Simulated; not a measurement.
Single-point calculation of H$_{3}$SeF

H$_{3}$SeF, SMILES F.[SeH2], computed with RKS wB97M-V/def2-SVP.

The geometry is a complex of two molecules. The geometry comes from this level: PBE0-D4/def2-TZVP.

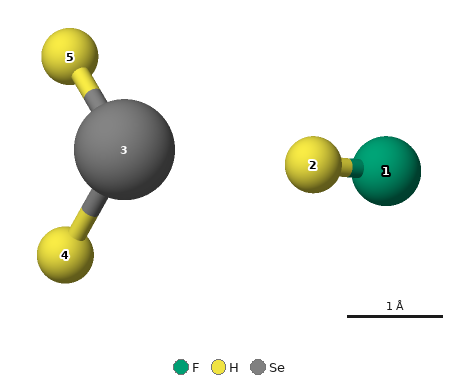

*The structure as given in the input (ball-and-stick view, seen at a tilt; atoms are numbered from 1 in the order of the input).*

Bond lengths as drawn: F–H 0.93 Å and H–Se 1.47 Å.

## Key numbers

```csv
quantity,value
outcome,converged
total energy,−68100.2792 eV
SCF solution under orbital rotations,stable
hardware,"2 threads of Intel Xeon, 15 GiB of memory available, shared host"
wall time,2.2 s (CPU time 4.2 s)
peak memory,0.34 GiB
```

## Input
```yaml
crystal:
  periodic: [false, false, false]
  atoms:
    - {symbol: F, position_ang: [-0.066574, 0.370014, -2.182143]}
    - {symbol: H, position_ang: [0.160991, 0.228846, -1.286493]}
    - {symbol: Se, position_ang: [0.628508, -0.139909, 0.986724]}
    - {symbol: H, position_ang: [-0.313201, -1.263056, 1.064352]}
    - {symbol: H, position_ang: [-0.409624, 0.804003, 1.417460]}
basis:
  gaussian: {orbitals: def2-SVP}
hamiltonian: {xc: {name: wB97M-V}}
```

Command:
```bash
dft run in.yaml --threads 2 --pin off --events-out ev --progress --plain --max-ram 5222MiB
```

## What the program printed
```
Functional definition: wB97M-V
  name "wB97M-V"
  cite "Mardirossian & Head-Gordon, J. Chem. Phys. 144, 214110 (2016) doi:10.1063/1.4952647"
  cite "Becke, J. Chem. Phys. 107, 8554 (1997) doi:10.1063/1.475007"
  cite "Vydrov & Van Voorhis, J. Chem. Phys. 133, 244103 (2010) doi:10.1063/1.3521275"
  # Of w^i u^j: cxij and so on, Table III.
  parameter omega = 0.3/bohr
  parameter cx = 0.15
  parameter cx01 = 1.007
  parameter cx10 = 0.259
  parameter css00 = 0.443
  parameter css04 = -1.437
  parameter css10 = -4.535
  parameter css20 = -3.390
  parameter css43 = 4.278
  parameter cos00 = 1.000
  parameter cos10 = 1.358
  parameter cos20 = 2.924
  parameter cos21 = -8.812
  parameter cos60 = -1.390
  parameter cos61 = 9.142
  parameter b = 6.0
  parameter c = 0.01
  gx(w, u) = 1 - cx + cx01*u + cx10*w
  gss(w, u) = css00 + css04*u^4 + css10*w + css20*w^2 + css43*w^4*u^3
  gos(w, u) = cos00 + cos10*w + (cos20 + cos21*u)*w^2 + (cos60 + cos61*u)*w^6
  exchange = spin_sum(e_x_unif_sr(omega)*gx(b97_w, b97_u_x)) + cx*exact_x_sr(omega) + exact_x_lr(omega)
  correlation = spin_sum(e_c_pw_mod_same_spin*gss(b97_w, b97_u_same))
      + integral(e_c_pw_mod_opposite_spin*gos(b97_w_opposite, b97_u_opposite)) + vv10(b, c)
590 factors; integrals over basis functions are off by at most 1.2e-3 eV
132 factors; integrals over basis functions are off by at most 3.8e-5 eV
mean field evaluation 1: about -68098.7394 eV, gradient 3.0e1 eV
mean field evaluation 2: about -68099.2423 eV, gradient 2.7e1 eV
mean field evaluation 4: about -68100.2490 eV, gradient 3.9e-1 eV
mean field evaluation 8: about -68100.2791 eV, gradient 8.2e-3 eV
mean field -68100.27913449 eV, -2502.6390981655 hartree, gradient 1.2e-5 eV, S^2 0.000000; 0 other end points of the search recorded, 0 dependent functions left out
reference -68100.27916003 eV, -2502.6390991041 hartree; 23, 23 occupied and 38, 38 virtual orbitals, 590 factors
Total energy: -68100.27916003 eV, -2502.6390991041 hartree
```
